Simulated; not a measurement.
**EuAl$_{3}$Cu$_{2}$: density-of-states calculation (part 1 of 2)**

The run: density-of-states calculation of EuAl$_{3}$Cu$_{2}$ (disordered cell, 18 atoms in the cell). Method and program: DFT PBE, scalar-relativistic, plane waves, PAW, spin-polarised.

The structure derives from a Materials Project entry. It belongs to a series of runs on one base structure; here: the glass on a finer mesh. Figures and captions count atoms from 1; the log counts them from 0 in places.

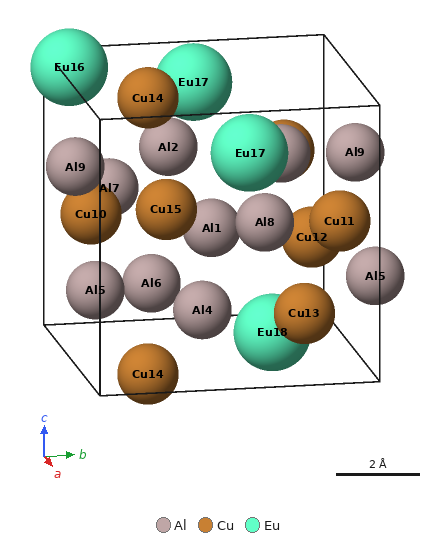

Figure 1. The input geometry (spheres-only view of the cell of the calculation, seen slightly off an axis; atoms are numbered from 1 in the order of the input). An atom can appear more than once, as a periodic image.

### Input file
```yaml
crystal:
  lattice:
    - [6.9467304772, 0.0, 0.0]
    - [0.0, 6.9467304772, 0.0]
    - [0.0, 0.0, 6.9467304772]
  atoms:
    - { symbol: Al, position: [0.2087453382, 0.5572169096, 0.3769805997] }
    - { symbol: Al, position: [0.4316878218, 0.357845119, 0.7381383238] }
    - { symbol: Al, position: [0.3496608682, 0.7774379655, 0.6709855208] }
    - { symbol: Al, position: [0.8485124565, 0.3961448282, 0.2517333521] }
    - { symbol: Al, position: [0.7645573517, 0.0303947038, 0.320920017] }
    - { symbol: Al, position: [0.4524007535, 0.2934715738, 0.2520711734] }
    - { symbol: Al, position: [0.1108660115, 0.211139287, 0.5154078401] }
    - { symbol: Al, position: [0.7046948179, 0.6478922722, 0.5189858742] }
    - { symbol: Al, position: [0.709035323, 0.9698984998, 0.7571821623] }
    - { symbol: Cu, position: [0.4668425157, 0.0749700593, 0.5182732853] }
    - { symbol: Cu, position: [-0.0029924352, 0.8574667638, 0.5881931304] }
    - { symbol: Cu, position: [0.2378265384, 0.91017269, 0.3328316378] }
    - { symbol: Cu, position: [0.9363192284, 0.7431594391, 0.2437637172] }
    - { symbol: Cu, position: [0.6840630485, 0.234667546, 0.9860296718] }
    - { symbol: Cu, position: [0.7580501597, 0.2856387765, 0.5980947325] }
    - { symbol: Eu, position: [0.1207107856, 0.0662870932, 0.9608565036], spin: 7.45 }
    - { symbol: Eu, position: [0.0197736808, 0.5301578921, 0.8576202239], spin: 7.37 }
    - { symbol: Eu, position: [0.5296621148, 0.7100512708, 0.0726932777], spin: 7.41 }
basis:
  ecutwfc: 420
kpoints:
  mp_grid: { grid: [2, 2, 2] }
hamiltonian:
  xc: pbe
scf:
  occupations: { method: gaussian, width: 0.05 }
  lower_state_search: "off"
  n_extra_bands: 126
output:
  forces: true
  stress: true
  eigenvalues: true
  populations: true
  hubbard: { sites: [{ species: Eu, l: f }] }
  dos: { projected: true, de: 0.05 }
  bader: true
  write_density: true
  write_potential: true
  elf: true
  volumetric_format: npy
magnetization:
  spin_polarized: true
checkpoint:
  read: start.run
  write: ck
  compress: false
  write_wavefunctions: false
  write_every: 100000
```

Hardware: 8 threads of Arm Neoverse V2, 24 GiB of memory available, shared host.

Run as:
```bash
dft run input.yaml --threads 8 --pin off --max-ram 14336MiB --backend cpu --events-out ev --progress --plain --runs-dir out
```

### The program's output
```
Warning: checkpoint.read: spin seed differs: saved 0ed7c0831ed0…, current 3a6e0ae0b6b3…; the loaded state replaces the seed-built initial guess (but the starting_ns of a DFT+U solve that opens without the state's occupation matrices), so the run may converge into the producing seed's basin, or, where the symmetry group that follows from this deck's starting moments and starting_ns does not hold the saved magnetisation, lose that magnetisation at its first build. Where atoms have moved since the state was saved, this difference can also decide whether moments are moved with them. A self-consistent run of this deck without the state starts from its starting moments and, under a DFT+U term, its starting_ns
Eu: projections on atomic orbitals take those of the free atom [Kr 4d10] 4f7 5s2 5p6 5d0 6s2, of charge +0.00 (hamiltonian.pseudopotentials.projection_atoms); the dataset's partial waves leave at most 1.0e-3 of an orbital's norm unspanned inside its sphere
scf.n_extra_bands = 126 over 96 filled bands (N_el = 192.0): the run solves 222 bands
Engine: dft, aarch64-unknown-linux-gnu
Pseudopotentials: kind: paw
Pseudopotential: Al, paw, valence charge 3, recommended cutoff 420 eV (normal), Al.paw
Pseudopotential: Cu, paw, valence charge 19, recommended cutoff 420 eV (normal), Cu.paw
Pseudopotential: Eu, paw, valence charge 17, recommended cutoff 420 eV (normal), Eu.paw
Functional definition: PBE
  parameter kappa = 0.804
  parameter beta = 0.06672455060314922
  exchange = pbe_x(kappa = kappa, mu = beta*pi^2/3)
  correlation = pbe_c(beta = beta)
Crystal: 18 atoms, lattice volume = 335.229 Å³
Basis set: ecut = 420 eV, 6619 PW (Γ), exchange–correlation on 96×96×96 points (8 copies of the dense FFT grid, shifted against one another)
Bands: 222, of which v1, the nominal top of the filled ones, is band 96 counted from 1 (95 counted from 0)
Symmetry: 1 space group operations
Space group: P1 (ITA 1), of the structure as read, at distance tolerance 6.9e-5 Å
Magnetic group: BNS 1.1 (UNI 1), of the structure as read, at distance tolerance 6.9e-5 Å
k-points: 8
Non-local potential: Al, projectors of the file, l = 0: 2, l = 1: 2, l = 2: 1
Non-local potential: Cu, projectors of the file, l = 0: 3, l = 1: 2, l = 2: 3, l = 3: 1
Non-local potential: Eu, projectors of the file, l = 0: 3, l = 1: 2, l = 2: 2, l = 3: 3
PAW form: soft (Blöchl's): semilocal exchange-correlation on the pseudo side does not see the compensation charge
PAW one-centre angular grid: Al, 110 points (default); XC on 64 Gauss nodes
PAW one-centre angular grid: Cu, 590 points (default); XC on 64 Gauss nodes
PAW one-centre angular grid: Eu, 590 points (default); XC on 64 Gauss nodes
Initial density: read from a saved state, or passed on in memory by an earlier SCF of this step, an earlier step, the calling program or the single point that the run made first
Stability of the state it starts from, as read at its close in the collinear treatment: not read negative (Ritz values of 1 − χ₀K, real part plus size of imaginary part, from 1.0 to 1.1, by its mixing steps under no symmetry); its run was given moments
Starting moments: Σ|m| = 22.23 μB on 3 of 18 sites; this step starts from the density that it was given
Initial wavefunctions: pseudopotential atomic-orbital guess
Functional: x = pbe(κ = 0.804, μ = 0.2195149727645171), c = pbe(β = 0.06672455060314922)
iter 1 solved again at ethr=8.93e-4 eV; its pass at ethr=3.10e-3 eV (dr2=1.71e0 eV) is discarded
SCF iter   1: F=—  HF=-70891.020257 eV  |F-HF|=—  |Δ(HF+E_count)|=         —  Δρ=2.02e-2 (↑2.02e-2 ↓4.30e-3)  dr2=1.82e0  dr2_m=3.18e-1  M=20.898 μB ∫|m|=21.230 μB  β_m=0.30  ethr=8.93e-4  ⟨swp⟩=7.9  Hψ=23943  notcnv=0
eigensolver tolerance schedule calibrated: the retry pair's looser diagonalisation under-reported the residual by θ = 0.06 (0.11/decade); ethr = c·dr2/N_el runs at the constant in force after the calibration composes with the one it found (an armed cap, an earlier calibration), c = 8.4e-2
preconditioner: auto → Kerker (q_TF=auto, 2.486 Å⁻¹)  [metal: Δε(μ)=0.008 eV  Ē_g=15.731 eV  σ=0.050 eV  W_gap=0.09  n_scr=80 (ndim 8)  ℏωp=23.8 eV  f_vac=0.000  D(μ)=15.32/eV (n_scr^D=146)]
spin=Collinear: Kerker preconditioning applied to the charge; magnetization (m = ρ↑ − ρ↓) channel mixes plain (no charge-response kernel on spin).
SCF iter   2: F=—  HF=-70891.134766 eV  |F-HF|=—  |Δ(HF+E_count)|=   1.15e-1  Δρ=1.84e-2 (↑1.84e-2 ↓3.08e-3)  dr2=1.24e0  dr2_m=2.59e-1  M=21.639 μB ∫|m|=21.901 μB  β_m=0.24  ethr=7.94e-4  ⟨swp⟩=2.5  Hψ=5363  notcnv=0  defer=1656
SCF iter   3: F=—  HF=-70890.957148 eV  |F-HF|=—  |Δ(HF+E_count)|=   1.78e-1  Δρ=8.96e-3 (↑8.96e-3 ↓2.94e-3)  dr2=4.24e-1  dr2_m=6.14e-2  M=21.303 μB ∫|m|=21.625 μB  β_m=0.19  ethr=5.39e-4  ⟨swp⟩=2.8  Hψ=5368  notcnv=0  defer=1621
SCF iter   4: F=—  HF=-70890.950580 eV  |F-HF|=—  |Δ(HF+E_count)|=   6.57e-3  Δρ=8.79e-3 (↑8.79e-3 ↓2.56e-3)  dr2=3.83e-1  dr2_m=5.83e-2  M=21.381 μB ∫|m|=21.701 μB  β_m=0.18  ethr=1.85e-4  ⟨swp⟩=2.6  Hψ=4472  notcnv=0  defer=1767
SCF iter   5: F=—  HF=-70890.957688 eV  |F-HF|=—  |Δ(HF+E_count)|=   7.11e-3  Δρ=2.13e-2 (↑2.13e-2 ↓2.22e-3)  dr2=1.91e0  dr2_m=3.50e-1  M=20.962 μB ∫|m|=21.311 μB  β_m=0.29  ethr=1.67e-4  ⟨swp⟩=3.6  Hψ=2308  notcnv=0  defer=1767  recentre
SCF iter   6: F=—  HF=-70890.925256 eV  |F-HF|=—  |Δ(HF+E_count)|=   3.24e-2  Δρ=3.49e-3 (↑3.49e-3 ↓2.22e-3)  dr2=1.13e-1  dr2_m=6.54e-3  M=21.227 μB ∫|m|=21.570 μB  β_m=0.44  ethr=1.67e-4  ⟨swp⟩=3.6  Hψ=3664  notcnv=0  defer=1765
SCF iter   7: F=—  HF=-70890.926169 eV  |F-HF|=—  |Δ(HF+E_count)|=   9.13e-4  Δρ=7.92e-3 (↑7.92e-3 ↓9.49e-4)  dr2=2.51e-1  dr2_m=4.77e-2  M=21.190 μB ∫|m|=21.526 μB  β_m=0.39  ethr=4.91e-5  ⟨swp⟩=2.6  Hψ=4524  notcnv=0  defer=1767  recentre
SCF iter   8: F=—  HF=-70890.920180 eV  |F-HF|=—  |Δ(HF+E_count)|=   5.99e-3  Δρ=7.46e-3 (↑7.46e-3 ↓3.78e-4)  dr2=2.24e-1  dr2_m=4.28e-2  M=21.183 μB ∫|m|=21.526 μB  β_m=0.26  ethr=4.91e-5  ⟨swp⟩=4.0  Hψ=2276  notcnv=0  defer=1767
SCF iter   9: F=—  HF=-70890.916540 eV  |F-HF|=—  |Δ(HF+E_count)|=   3.64e-3  Δρ=5.46e-3 (↑5.46e-3 ↓3.58e-4)  dr2=1.19e-1  dr2_m=2.30e-2  M=21.207 μB ∫|m|=21.547 μB  β_m=0.37  ethr=4.91e-5  ⟨swp⟩=2.3  Hψ=2826  notcnv=0  defer=1767
SCF iter  10: F=—  HF=-70890.910162 eV  |F-HF|=—  |Δ(HF+E_count)|=   6.38e-3  Δρ=2.72e-3 (↑2.72e-3 ↓2.04e-4)  dr2=3.19e-2  dr2_m=5.60e-3  M=21.166 μB ∫|m|=21.511 μB  β_m=0.35  ethr=4.91e-5  ⟨swp⟩=2.8  Hψ=3423  notcnv=0  defer=1768
SCF iter  11: F=—  HF=-70890.908778 eV  |F-HF|=—  |Δ(HF+E_count)|=   1.38e-3  Δρ=1.28e-3 (↑1.28e-3 ↓1.14e-4)  dr2=7.66e-3  dr2_m=1.21e-3  M=21.153 μB ∫|m|=21.501 μB  β_m=0.36  ethr=1.39e-5  ⟨swp⟩=2.5  Hψ=1901  notcnv=0  defer=1768
SCF iter  12: F=—  HF=-70890.908413 eV  |F-HF|=—  |Δ(HF+E_count)|=   3.65e-4  Δρ=1.90e-4 (↑1.90e-4 ↓9.88e-5)  dr2=3.25e-4  dr2_m=2.08e-5  M=21.139 μB ∫|m|=21.491 μB  β_m=0.38  ethr=3.34e-6  ⟨swp⟩=1.9  Hψ=2424  notcnv=0  defer=1767
SCF iter  13: F=—  HF=-70890.908465 eV  |F-HF|=—  |Δ(HF+E_count)|=   5.20e-5  Δρ=3.72e-4 (↑3.72e-4 ↓4.59e-5)  dr2=6.46e-4  dr2_m=1.08e-4  M=21.138 μB ∫|m|=21.491 μB  β_m=0.38  ethr=1.41e-7  ⟨swp⟩=2.2  Hψ=2987  notcnv=0  defer=1767
SCF iter  14: F=—  HF=-70890.908431 eV  |F-HF|=—  |Δ(HF+E_count)|=   3.44e-5  Δρ=1.83e-4 (↑1.83e-4 ↓2.61e-5)  dr2=1.33e-4  dr2_m=2.42e-5  M=21.132 μB ∫|m|=21.487 μB  β_m=0.46  ethr=1.41e-7  ⟨swp⟩=2.0  Hψ=2299  notcnv=0  defer=1767
SCF iter  15: F=—  HF=-70890.908435 eV  |F-HF|=—  |Δ(HF+E_count)|=   4.18e-6  Δρ=9.35e-5 (↑9.35e-5 ↓3.62e-5)  dr2=4.27e-5  dr2_m=6.31e-6  M=21.135 μB ∫|m|=21.489 μB  β_m=0.33  ethr=5.78e-8  ⟨swp⟩=1.5  Hψ=1907  notcnv=0  defer=1767
SCF iter  16: F=—  HF=-70890.908716 eV  |F-HF|=—  |Δ(HF+E_count)|=   2.81e-4  Δρ=3.30e-5 (↑3.30e-5 ↓1.18e-5)  dr2=5.43e-6  dr2_m=9.15e-7  M=21.133 μB ∫|m|=21.487 μB  β_m=0.32  ethr=1.86e-8  ⟨swp⟩=1.6  Hψ=2445  notcnv=0  defer=1767
SCF iter  17: F=—  HF=-70890.908716 eV  |F-HF|=—  |Δ(HF+E_count)|=   2.67e-7  Δρ=3.87e-5 (↑3.87e-5 ↓7.34e-6)  dr2=5.70e-6  dr2_m=1.22e-6  M=21.133 μB ∫|m|=21.488 μB  β_m=0.32  ethr=2.37e-9  ⟨swp⟩=2.9  Hψ=2962  notcnv=0  defer=1767
SCF iter  18: F=—  HF=-70890.908716 eV  |F-HF|=—  |Δ(HF+E_count)|=   2.17e-8  Δρ=3.24e-5 (↑3.24e-5 ↓5.22e-6)  dr2=4.22e-6  dr2_m=8.31e-7  M=21.133 μB ∫|m|=21.488 μB  β_m=0.25  ethr=2.37e-9  ⟨swp⟩=1.5  Hψ=1926  notcnv=0  defer=1767
SCF iter  19: F=—  HF=-70890.908716 eV  |F-HF|=—  |Δ(HF+E_count)|=   8.95e-8  Δρ=8.82e-6 (↑8.82e-6 ↓3.90e-6)  dr2=4.99e-7  dr2_m=5.64e-8  M=21.133 μB ∫|m|=21.488 μB  β_m=0.22  ethr=1.84e-9  ⟨swp⟩=1.5  Hψ=1905  notcnv=0  defer=1767
SCF iter  20: F=—  HF=-70890.908716 eV  |F-HF|=—  |Δ(HF+E_count)|=   1.97e-8  Δρ=3.23e-6 (↑3.23e-6 ↓2.17e-6)  dr2=1.16e-7  dr2_m=6.29e-9  M=21.133 μB ∫|m|=21.488 μB  β_m=0.30  ethr=2.17e-10  ⟨swp⟩=2.2  Hψ=2396  notcnv=0  defer=1767
SCF iter  21: F=-70890.908716 eV  HF=-70890.908716 eV  |F-HF|=2.74e-8  |Δ(HF+E_count)|=   9.97e-9  Δρ=2.73e-6 (↑2.73e-6 ↓1.64e-6)  dr2=5.92e-8  dr2_m=5.19e-9  M=21.133 μB ∫|m|=21.488 μB  ethr=4.36e-11  ⟨swp⟩=15.4  Hψ=27232  notcnv=0
SCF 1 converged in 21 iterations: F = -70890.908716 eV  dr2 = 5.92e-8
  greatest PAW one-centre occupation: 1.000 electrons in one spin orbital (limit 2), on the Eu atom at site 15 (counted from 0), in its partial waves of l = 0
```

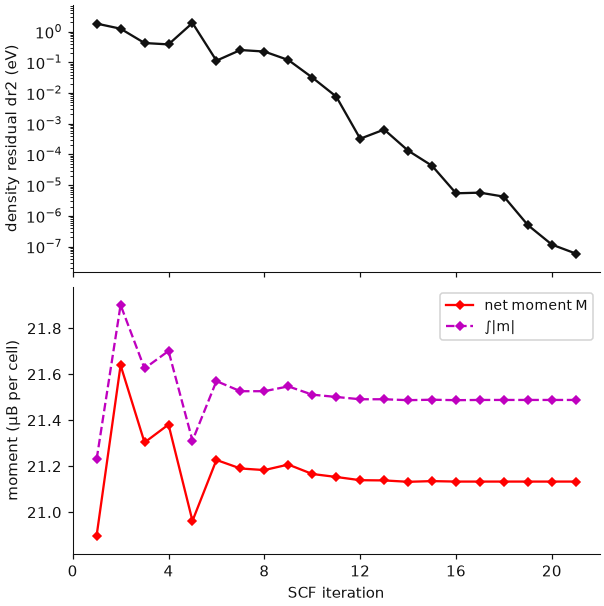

Figure 2. Convergence of the self-consistent field: density residual dr2 and magnetic moment against the SCF iteration. The residual falls unevenly and jumps up by a factor of two or more 2 times on the way down. The net moment goes from 20.9 to 21.1 μB per cell.

```
SCF converged after 21 iterations
Magnetization: 21.1329 μB (106.5664 up, 85.4336 down)
Absolute magnetization: 21.5160 μB (∫|ρ↑−ρ↓|, with the PAW one-centre terms)
Spin contamination: 0.2344 ħ² per cell (⟨S²⟩ above its minimum at these occupations)
Per-site moments (μB) at R_I (Å): [(-0.0033664228601216063, 1.0193275565208637), (-0.002059013911695006, 1.0315687286802016), (-0.004196214199866304, 1.01545581600019), (-0.0001106496577536871, 1.007903684702912), (-0.0035098478947991527, 0.9841709877023221), (-0.0019984410745692324, 0.9877342485466645), (-0.006491996770086303, 1.060114316279753), (5.756014091314292e-5, 1.0495725241739582), (-0.0029006359277324793, 1.005376943841783), (-0.00407565864075934, 0.9674922288061601), (0.003523041190442676, 1.0095692927663462), (-0.0038934112909792574, 0.9674922288061601), (0.006034012667500433, 0.9841709877023221), (-0.0008257643296613945, 1.005376943841783), (-0.008154578618678795, 1.0228090165960242), (6.710499000755596, 1.2037028894566926), (6.688926552398671, 1.2165512683117659), (6.701816854397853, 1.2585127770496005)]
Free energy (F): -70890.908716 eV
Harris-Foulkes:  -70890.908716 eV  (|F-HF|=2.74e-8)
Internal energy: -70890.895512 eV  (E = F + TS)
E sigma→0 (E₀):  -70890.902114 eV
Entropy (-TS):   -0.013204 eV (-0.734 meV/atom)
Fermi energy:    10.239031 eV
--- Per-component energies (eV) ---
  E_band       = -2860.774682
  E_kinetic    = 3069.898353
  E_local      = -43678.917596  (includes V_loc(G=0)·N_el)
  E_nonlocal   = 3806.245940
  E_hartree    = 19437.848502
  E_xc         = -1434.096548
  E_vxc        = -1572.127475  (∫ρ·V_xc dr)
  E_paw        = -33317.218385  (= ΣΔE_a)
  E_vpaw       = -3361.563799  (= ΣTr[D̂ρ^β])
  E_aug_tail   = 0.001696  (compensation charges beyond the density's cutoff)
  E_ewald      = -18774.657474
  E_smearing   = -0.013204  (= −TS)
  E_closure    = 0.000000  (closes the sum)
  Σ components = -70890.908716   (vs F -70890.908716, Δ=0.00e0)
--- Forces (eV/Å), atoms counted from 1 ---
  atom   1  Al    -0.17430376     0.08325583     0.08274551
  atom   2  Al     0.20159750     0.52487571     0.00027405
  atom   3  Al     0.19356279    -0.33412210    -0.29274924
  atom   4  Al     0.27605419     0.21707188     0.45680500
  atom   5  Al     0.14400321     0.23424753    -0.02548653
  atom   6  Al     0.04059436    -0.23401994    -0.12646889
  atom   7  Al     0.05503850    -0.21691299    -0.28085032
  atom   8  Al    -0.47015029    -0.26892700     0.04022101
  atom   9  Al    -0.06421913    -0.03297628     0.03377930
  atom  10  Cu     0.08719537    -0.01030142     0.17356287
  atom  11  Cu     0.15445092     0.15379402    -0.10157520
  atom  12  Cu    -0.17810940     0.04480654    -0.05710339
  atom  13  Cu    -0.03752643    -0.32659454    -0.16001076
  atom  14  Cu    -0.18268245    -0.10659723     0.06495495
  atom  15  Cu    -0.01155643     0.07743721    -0.04819936
  atom  16  Eu    -0.07008396     0.00420701     0.34648874
  atom  17  Eu    -0.11917015     0.39667899    -0.27889913
  atom  18  Eu     0.15531494    -0.20590938     0.17246288
  max |Σ_I F_I| component: 4.85e-5 eV/Å
--- Stress (GPa, compression-positive) ---
       -0.018185       0.147622      -0.317033
        0.147621       2.724038      -0.647424
       -0.317034      -0.647425       0.670872
  P = ⅓ Tr σ = 1.1256 GPa (11.256 kbar)
--- Band table (eV; the first three rows and the last of 16) ---
  k-point 0 ↑: bands = ["-103.1677", "-102.9479", "-102.8920", "-102.8645", "-102.7267", "-102.7256", "-60.5760", "-60.5270", "-60.4833", "-60.3398", "-60.3271", "-60.3008", "-60.2924", "-60.2517", "-60.2466", "-60.2271", "-60.2041", "-60.1807", "-60.1783", "-60.1278", "-60.1172", "-60.0696", "-60.0253", "-60.0098", "-30.9775", "-30.9193", "-30.9015", "-10.0532", "-9.7851", "-9.7551", "-9.7221", "-9.6930", "-9.6590", "-9.6524", "-9.5881", "-9.4886", "0.8058", "3.3208", "3.4305", "3.6310",
      "4.1003", "4.5717", "5.0224", "5.2520", "5.4193", "5.6159", "5.7345", "5.8908", "6.1120", "6.2144", "6.2934", "6.3850", "6.3946", "6.4470", "6.4972", "6.5755", "6.6508", "6.7082", "6.7589", "6.8118", "6.9176", "6.9382", "7.0100", "7.0192", "7.0854", "7.0866", "7.1497", "7.1851", "7.2037", "7.2324", "7.2851", "7.3497", "7.4483", "7.5391", "7.6085", "7.8145", "8.0005", "8.1117", "8.3234", "8.5502",
      "8.6382", "8.7010", "8.8197", "9.0626", "9.1665", "9.7317", "9.7405", "9.8443", "9.8554", "9.8712", "9.8858", "9.8956", "9.9047", "9.9077", "9.9210", "9.9279", "9.9433", "9.9452", "9.9563", "9.9656", "9.9663", "9.9733", "9.9848", "9.9944", "10.0083", "10.0514", "10.1404", "10.4241", "10.7535", "11.3093", "11.3731", "11.7872", "11.9075", "12.2259", "12.5454", "12.6730", "12.9143", "13.1930", "13.3702", "13.4591",
      "13.6674", "13.9402", "14.2303", "14.3359", "14.4406", "14.5190", "14.6920", "14.9065", "15.0895", "15.1061", "15.5055", "15.5890", "15.7954", "15.9144", "16.0009", "16.3445", "16.3687", "16.5939", "16.6095", "16.6619", "16.8968", "16.9543", "17.1224", "17.2659", "17.5365", "17.6136", "17.7838", "18.0107", "18.1501", "18.3731", "18.7150", "19.0071", "19.0656", "19.0960", "19.5117", "19.6136", "19.8503", "20.1619", "20.2891", "20.5241",
      "20.7306", "20.8083", "20.9758", "21.1482", "21.5683", "21.6895", "22.0817", "22.2262", "22.3121", "22.5992", "22.8049", "23.1708", "23.5005", "23.6626", "23.8174", "23.9140", "24.0186", "24.3475", "24.5076", "24.6048", "24.9562", "25.0988", "25.3287", "25.4514", "25.6106", "26.0448", "26.1173", "26.3396", "26.4232", "26.6645", "26.7183", "26.9281", "27.0445", "27.2695", "27.4712", "27.6455", "27.7887", "27.8781", "27.9095", "28.1856",
      "28.3127", "28.3439", "28.5065", "28.6453", "28.8519", "28.9949", "29.0091", "29.2012", "29.3476", "29.4493", "29.5005", "29.5548", "29.6921", "29.8246", "30.1265", "30.1744", "30.2789", "30.3999", "30.5383", "30.7386", "30.8904", "30.9887"]
```

Run time: the PBE single point behind this (18 atoms in its input) took 47 s of wall time on 8 threads of Arm Neoverse V2. The machine was shared, so the time is rough. The program was a development build.
